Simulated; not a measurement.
# How the atoms sit in CoTe₂

CoTe₂ (space group Pnnm, No. 58), with a = 5.340 Å, b = 6.313 Å and c = 3.927 Å. Cell and atoms were relaxed with PBE.

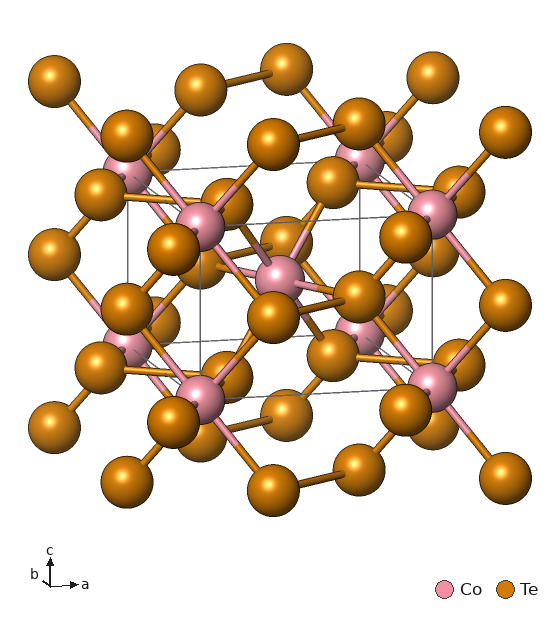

The frame is the conventional cell. Atoms beyond the cell are drawn where they complete the neighbours of those inside.

Around each Co lie six Te, at the corners of an octahedron, 2.59 Å away. The CoTe₆ octahedra share edges and corners with one another. Each Te is bound to three Co and one Te. Taken together, the bonds run through the whole crystal in three dimensions.

With 2 formula units in a cell of 132.4 Å³ the density is 7.88 g/cm³.

Measured cost: 2.5 min on 4 threads of Arm Neoverse V1, shared host (cell relaxation, PBE, spin-polarised, CoTe2, 6 atoms, k-mesh 6×4×6, cutoff 420 eV).
